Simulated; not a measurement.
**C2H5FOSi: a spread of methods and bases**

How do the results and run time of C2H5FOSi respond when the settings are drawn wide?

Method: the settings change from run to run; program: unnamed code, Gaussian basis.

## (1) The relaxed structure

The structure was relaxed beforehand with PBE0-D4 in a triple-zeta def2 set.

SMILES `FC1CO[SiH2]1`, 10 atoms, charge 0, spin multiplicity 1.

Atoms are counted from 1 here; the program's logs count them from 0.

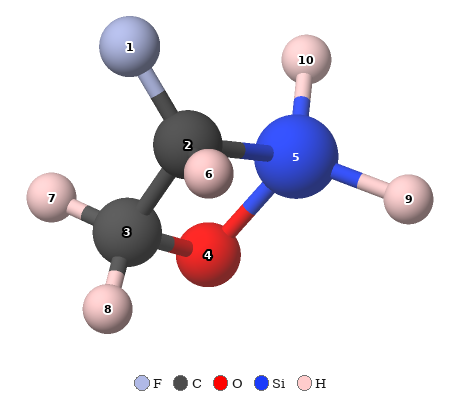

The structure; fluorine light blue, carbon dark grey, oxygen red, silicon blue, hydrogen pink; atoms are numbered from 1 in the order of the file.

## (2) wPBEh/pcseg-2

The input, in.yaml:

```yaml
crystal:
  periodic: [false, false, false]
  atoms:
    - {symbol: F, position_ang: [-1.820442, -0.327824, -0.810927]}
    - {symbol: C, position_ang: [-0.876057, -0.083056, 0.166904]}
    - {symbol: C, position_ang: [0.290658, -1.089798, 0.153307]}
    - {symbol: O, position_ang: [1.429882, -0.216350, -0.011946]}
    - {symbol: Si, position_ang: [0.510319, 1.162132, -0.206804]}
    - {symbol: H, position_ang: [-1.390485, -0.023790, 1.127827]}
    - {symbol: H, position_ang: [0.197314, -1.773360, -0.695478]}
    - {symbol: H, position_ang: [0.400793, -1.665085, 1.076040]}
    - {symbol: H, position_ang: [0.820808, 2.228653, 0.780427]}
    - {symbol: H, position_ang: [0.520210, 1.737278, -1.576348]}
basis:
  gaussian: {orbitals: pcseg-2}
hamiltonian: {xc: {name: wPBEh}}
```

Command:

```
$ dft run in.yaml --threads 4 --pin off --events-out ev --progress --plain --max-ram 10444MiB
```

The log of the run:

```text
Functional definition: wPBEh
  name "wPBEh"
  cite "Heyd, Scuseria & Ernzerhof, J. Chem. Phys. 118, 8207 (2003) doi:10.1063/1.1564060"
  cite "Krukau, Vydrov, Izmaylov & Scuseria, J. Chem. Phys. 125, 224106 (2006) doi:10.1063/1.2404663"
  cite "Heyd & Scuseria, J. Chem. Phys. 120, 7274 (2004) doi:10.1063/1.1668634"
  cite "Ernzerhof & Perdew, J. Chem. Phys. 109, 3313 (1998) doi:10.1063/1.476928"
  cite "Perdew, Burke & Ernzerhof, Phys. Rev. Lett. 77, 3865 (1996) doi:10.1103/PhysRevLett.77.3865"
  parent pbe
  parameter a = 0.25
  parameter omega = 0.11/bohr
  exchange = wpbe_x - a*pbe_x_sr(omega) + a*exact_x_sr(omega)
  correlation = pbe_c
1184 factors; their error is unknown
92 factors; integrals over basis functions are off by at most 5.1e-7 eV
mean field evaluation 1: about -14784.0637 eV, gradient 5.6e1 eV
mean field evaluation 2: about -14774.2810 eV, gradient 8.9e1 eV
mean field evaluation 4: about -14790.2809 eV, gradient 5.8e0 eV
mean field evaluation 8: about -14790.3812 eV, gradient 4.2e-1 eV
mean field evaluation 16: about -14790.3814 eV, gradient 5.0e-5 eV
mean field -14790.38139031 eV, -543.5364908132 hartree, gradient 5.0e-5 eV, S^2 0.000000; 0 other end points of the search recorded, 0 dependent functions left out
reference -14790.38144319 eV, -543.5364927566 hartree; 24, 24 occupied and 200, 200 virtual orbitals, 1184 factors
Total energy: -14790.38144319 eV, -543.5364927566 hartree
```

Run time: 1.3 s. Hardware: 4 threads of Intel Xeon 6975P-C, shared host.

## (3) HSE06/ANO-RCC-VTZP

Options: atoms shaken by 0.08 Å, a grid of angular degree 23, D3(BJ) with three-body dispersion.

The input, in.yaml:

```yaml
crystal:
  periodic: [false, false, false]
  atoms:
    - {symbol: F, position_ang: [-1.734247, -0.268762, -0.791634]}
    - {symbol: C, position_ang: [-0.931188, -0.262481, 0.249148]}
    - {symbol: C, position_ang: [0.259733, -1.047268, 0.026626]}
    - {symbol: O, position_ang: [1.320838, -0.070130, 0.004829]}
    - {symbol: Si, position_ang: [0.549986, 1.132468, -0.264943]}
    - {symbol: H, position_ang: [-1.329558, 0.039484, 1.179209]}
    - {symbol: H, position_ang: [0.256783, -1.797967, -0.781277]}
    - {symbol: H, position_ang: [0.519937, -1.528915, 1.120805]}
    - {symbol: H, position_ang: [0.789296, 2.397288, 0.798707]}
    - {symbol: H, position_ang: [0.441479, 1.658582, -1.765855]}
basis:
  gaussian: {orbitals: ANO-RCC-VTZP, final_grid: {core_spheres: 8, valence_spheres: 7, degree: 23}}
hamiltonian: {xc: {name: HSE06}, dispersion: d3bjatm}
output: {forces: true}
```

The command is unchanged.

The log of the run:

```text
Functional definition: HSE06
  name "HSE06"
  cite "Heyd, Scuseria & Ernzerhof, J. Chem. Phys. 118, 8207 (2003) doi:10.1063/1.1564060"
  cite "Krukau, Vydrov, Izmaylov & Scuseria, J. Chem. Phys. 125, 224106 (2006) doi:10.1063/1.2404663"
  cite "Heyd & Scuseria, J. Chem. Phys. 120, 7274 (2004) doi:10.1063/1.1668634"
  cite "Ernzerhof & Perdew, J. Chem. Phys. 109, 3313 (1998) doi:10.1063/1.476928"
  cite "Perdew, Burke & Ernzerhof, Phys. Rev. Lett. 77, 3865 (1996) doi:10.1103/PhysRevLett.77.3865"
  parent pbe
  parameter a = 0.25
  parameter omega = 0.11/bohr
  # The whole range is PBE's own exchange, as in plane waves. The composition of these papers is wPBEh.
  exchange = pbe_x - a*pbe_x_sr(omega) + a*exact_x_sr(omega)
  correlation = pbe_c
1525 factors; their error is unknown
124 factors; integrals over basis functions are off by at most 9.8e-7 eV
mean field evaluation 1: about -14800.3849 eV, gradient 6.1e1 eV
mean field evaluation 2: about -14786.6254 eV, gradient 1.0e2 eV
mean field evaluation 4: about -14807.3789 eV, gradient 5.2e0 eV
mean field evaluation 8: about -14807.5125 eV, gradient 2.7e-1 eV
mean field evaluation 16: about -14807.5126 eV, gradient 1.2e-5 eV
mean field -14807.51264005 eV, -544.1660526291 hartree, gradient 1.2e-5 eV, S^2 0.000000; 0 other end points of the search recorded, 0 dependent functions left out
the calculation of the forces begins
reference -14807.51271698 eV, -544.1660554566 hartree; 24, 24 occupied and 200, 200 virtual orbitals, 1525 factors
Total energy: -14807.63938373 eV, -544.1707103736 hartree
Relativity: scalar
Atom 0 at    -1.734247    -0.268762    -0.791634 Å, force    -3.166717    -0.723846    -1.813185 eV/Å
Atom 1 at    -0.931188    -0.262481     0.249148 Å, force     2.079331     4.197109    -1.594159 eV/Å
Atom 2 at     0.259733    -1.047268     0.026626 Å, force     2.210694    -2.780746     5.273447 eV/Å
Atom 3 at     1.320838    -0.070130     0.004829 Å, force     6.966632    -8.683101     0.448280 eV/Å
Atom 4 at     0.549986     1.132468    -0.264943 Å, force    -6.860606     9.968610    -0.638617 eV/Å
Atom 5 at    -1.329558     0.039484     1.179209 Å, force    -0.840421    -0.745479     1.024815 eV/Å
Atom 6 at     0.256783    -1.797967    -0.781277 Å, force     0.120600     0.587905     0.263935 eV/Å
Atom 7 at     0.519937    -1.528915     1.120805 Å, force    -0.590661     0.033256    -2.809469 eV/Å
Atom 8 at     0.789296     2.397288     0.798707 Å, force    -0.061140    -1.451433    -1.517495 eV/Å
Atom 9 at     0.441479     1.658582    -1.765855 Å, force     0.142287    -0.402274     1.362449 eV/Å
Dipole moment:     0.022895    -0.136546     0.135927 e Å
```

Run time: 4.4 s. Hardware: 4 threads of Intel Xeon 6975P-C, shared host; peak memory 0.91 GiB.

Largest force 12.118 eV/Å, dipole 0.93 D.

## (4) wB97X-V/def2-SVPD

Set apart from the defaults: charge -1, multiplicity 2.

The input, in.yaml:

```yaml
crystal:
  periodic: [false, false, false]
  atoms:
    - {symbol: F, position_ang: [-1.820442, -0.327824, -0.810927]}
    - {symbol: C, position_ang: [-0.876057, -0.083056, 0.166904]}
    - {symbol: C, position_ang: [0.290658, -1.089798, 0.153307]}
    - {symbol: O, position_ang: [1.429882, -0.216350, -0.011946]}
    - {symbol: Si, position_ang: [0.510319, 1.162132, -0.206804]}
    - {symbol: H, position_ang: [-1.390485, -0.023790, 1.127827]}
    - {symbol: H, position_ang: [0.197314, -1.773360, -0.695478]}
    - {symbol: H, position_ang: [0.400793, -1.665085, 1.076040]}
    - {symbol: H, position_ang: [0.820808, 2.228653, 0.780427]}
    - {symbol: H, position_ang: [0.520210, 1.737278, -1.576348]}
basis:
  gaussian: {orbitals: def2-SVPD}
total_charge: -1
magnetization: {spin_polarized: true, initial_magnetization: 1}
hamiltonian: {xc: {name: wB97X-V}}
output: {forces: true}
```

The command is unchanged.

The log of the run:

```text
Functional definition: wB97X-V
  name "wB97X-V"
  cite "Mardirossian & Head-Gordon, Phys. Chem. Chem. Phys. 16, 9904 (2014) doi:10.1039/C3CP54374A"
  cite "Becke, J. Chem. Phys. 107, 8554 (1997) doi:10.1063/1.475007"
  cite "Vydrov & Van Voorhis, J. Chem. Phys. 133, 244103 (2010) doi:10.1063/1.3521275"
  parameter omega = 0.3/bohr
  parameter cx = 0.167
  parameter cx1 = 0.603
  parameter cx2 = 1.194
  parameter css0 = 0.556
  parameter css1 = -0.257
  parameter cos0 = 1.219
  parameter cos1 = -1.850
  parameter b = 6.0
  parameter c = 0.01
  exchange = spin_sum(e_x_unif_sr(omega)*poly(b97_u_x, 1 - cx, cx1, cx2)) + cx*exact_x_sr(omega) + exact_x_lr(omega)
  correlation = spin_sum(e_c_pw_same_spin*poly(b97_u_same, css0, css1))
      + integral(e_c_pw_opposite_spin*poly(b97_u_opposite, cos0, cos1)) + vv10(b, c)
1265 factors; their error is unknown
518 factors; integrals over basis functions are off by at most 1.2e-5 eV
mean field evaluation 1: about -14782.6468 eV, gradient 2.1e1 eV
mean field evaluation 2: about -14783.0197 eV, gradient 2.2e1 eV
mean field evaluation 4: about -14784.6959 eV, gradient 1.1e0 eV
mean field evaluation 8: about -14784.7158 eV, gradient 1.2e-1 eV
mean field evaluation 16: about -14784.7409 eV, gradient 6.0e-3 eV
mean field evaluation 32: about -14784.7409 eV, gradient 1.2e-5 eV
mean field -14784.74091511 eV, -543.3292071731 hartree, gradient 1.2e-5 eV, S^2 0.752441; 6 other end points of the search recorded, 0 dependent functions left out
the calculation of the forces begins
reference -14784.74091564 eV, -543.3292071925 hartree; 25, 24 occupied and 125, 126 virtual orbitals, 1265 factors
Total energy: -14784.74091564 eV, -543.3292071925 hartree
Atom 0 at    -1.820442    -0.327824    -0.810927 Å, force    -0.633516    -0.142818    -0.654628 eV/Å
Atom 1 at    -0.876057    -0.083056     0.166904 Å, force     1.028281    -0.738576     0.733292 eV/Å
Atom 2 at     0.290658    -1.089798     0.153307 Å, force    -0.461752    -0.303228     0.066825 eV/Å
Atom 3 at     1.429882    -0.216350    -0.011946 Å, force     0.862739    -1.894142     0.211950 eV/Å
Atom 4 at     0.510319     1.162132    -0.206804 Å, force    -0.815110     3.554407    -0.603223 eV/Å
Atom 5 at    -1.390485    -0.023790     1.127827 Å, force    -0.138341     0.047146     0.268247 eV/Å
Atom 6 at     0.197314    -1.773360    -0.695478 Å, force     0.031358    -0.310135    -0.299785 eV/Å
Atom 7 at     0.400793    -1.665085     1.076040 Å, force    -0.031057    -0.303132     0.325942 eV/Å
Atom 8 at     0.820808     2.228653     0.780427 Å, force    -0.006157     0.127038     0.205598 eV/Å
Atom 9 at     0.520210     1.737278    -1.576348 Å, force     0.163553    -0.036560    -0.254218 eV/Å
Dipole moment:    -0.339679    -0.876237     0.283102 e Å
```

It took 9.5 s on 4 threads of Intel Xeon 6975P-C, shared host; peak memory 0.75 GiB.

Largest force 3.696 eV/Å, ⟨S²⟩ 0.752.

## (5) revPBE/def2-mTZVPP

This run has a point charge of 2.00 e beside it, D4 dispersion.

in.yaml: that of step 4 with these lines changed.

```diff
@@ -14,6 +14,4 @@
 basis:
-  gaussian: {orbitals: def2-SVPD}
-total_charge: -1
-magnetization: {spin_polarized: true, initial_magnetization: 1}
-hamiltonian: {xc: {name: wB97X-V}}
+  gaussian: {orbitals: def2-mTZVPP, point_charges: [{charge: 2.00, position_ang: [4.965, 0.363, -0.003]}]}
+hamiltonian: {xc: {name: revPBE}, dispersion: d4}
 output: {forces: true}
```

Launched as before.

The log of the run:

```text
Functional definition: revPBE
  name "revPBE"
  cite "Zhang & Yang, Phys. Rev. Lett. 80, 890 (1998) doi:10.1103/PhysRevLett.80.890"
  cite "Perdew, Burke & Ernzerhof, Phys. Rev. Lett. 77, 3865 (1996) doi:10.1103/PhysRevLett.77.3865"
  parameter kappa = 1.245
  parameter beta = 0.06672455060314922
  exchange = pbe_x(kappa = kappa, mu = beta*pi^2/3)
  correlation = pbe_c(beta = beta)
1205 factors; their error is unknown
mean field evaluation 1: about -14786.9982 eV, gradient 6.9e1 eV
mean field evaluation 2: about -14740.8572 eV, gradient 1.6e2 eV
mean field evaluation 4: about -14796.0100 eV, gradient 1.5e1 eV
mean field evaluation 8: about -14796.4148 eV, gradient 9.5e-2 eV
mean field evaluation 16: about -14796.3838 eV, gradient 8.7e-5 eV
mean field -14796.38379215 eV, -543.7570750122 hartree, gradient 1.4e-5 eV, S^2 0.000000; 0 other end points of the search recorded, 0 dependent functions left out
the calculation of the forces begins
reference -14796.38383760 eV, -543.7570766826 hartree; 24, 24 occupied and 114, 114 virtual orbitals, 1205 factors
Total energy: -14797.03284718 eV, -543.7809273446 hartree
Atom 0 at    -1.820442    -0.327824    -0.810927 Å, force    -0.136107    -0.034742    -0.334035 eV/Å
Atom 1 at    -0.876057    -0.083056     0.166904 Å, force    -0.227307     0.160719     0.135541 eV/Å
Atom 2 at     0.290658    -1.089798     0.153307 Å, force    -0.714393    -1.189097     0.165876 eV/Å
Atom 3 at     1.429882    -0.216350    -0.011946 Å, force     2.911011    -0.016433    -0.024132 eV/Å
Atom 4 at     0.510319     1.162132    -0.206804 Å, force    -1.628052     1.397821    -0.254885 eV/Å
Atom 5 at    -1.390485    -0.023790     1.127827 Å, force    -0.079262     0.061144     0.279545 eV/Å
Atom 6 at     0.197314    -1.773360    -0.695478 Å, force    -0.002968    -0.150966    -0.198377 eV/Å
Atom 7 at     0.400793    -1.665085     1.076040 Å, force     0.015754    -0.132970     0.231047 eV/Å
Atom 8 at     0.820808     2.228653     0.780427 Å, force     0.339584     0.091416     0.177503 eV/Å
Atom 9 at     0.520210     1.737278    -1.576348 Å, force     0.231424     0.009737    -0.179430 eV/Å
Dipole moment:    -0.668542     0.004178     0.213693 e Å
```

Wall time 0.65 s (4 threads of Intel Xeon 6975P-C, shared host).

Largest force 2.911 eV/Å, dipole 3.37 D.

(Continued in part 2 of 2.)
